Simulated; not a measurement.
# Structure of Tl₂TeO₆

Tl₂TeO₆ (space group P321, No. 150), a = 9.157 Å and c = 5.014 Å. This is the relaxed structure, by PBEsol.

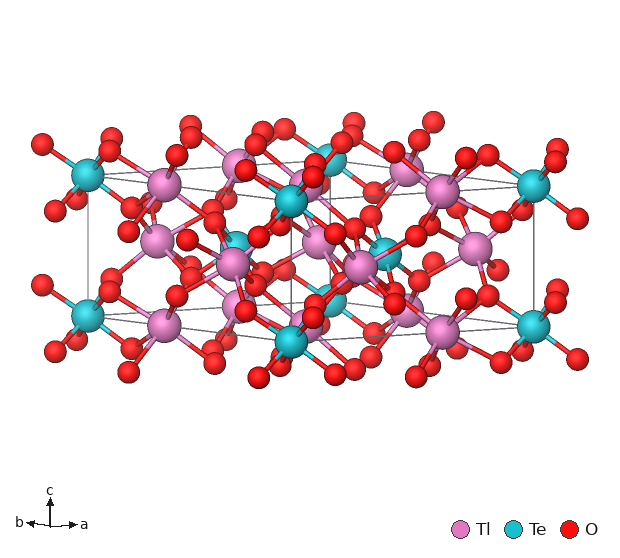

Thin lines mark the conventional cell. Atoms beyond the cell are drawn where they complete the neighbours of those inside.

**How many O atoms surround each Tl, and how far away?** Six O, 2.18–2.33 Å away.

**How many O atoms surround each Te, and how are they arranged?** Six O, at the corners of an octahedron, 1.94–1.95 Å away.

**And seen from O: to which atoms is it bound?** To one Te and two Tl.

Whether Tl₂TeO₆ takes this structure at room conditions isn't tested here.

The run (cell relaxation, PBEsol, Tl2TeO6, 27 atoms, k-mesh 5×5×8, cutoff 420 eV) took 5 min on 4 threads of Arm Neoverse V1, shared host.
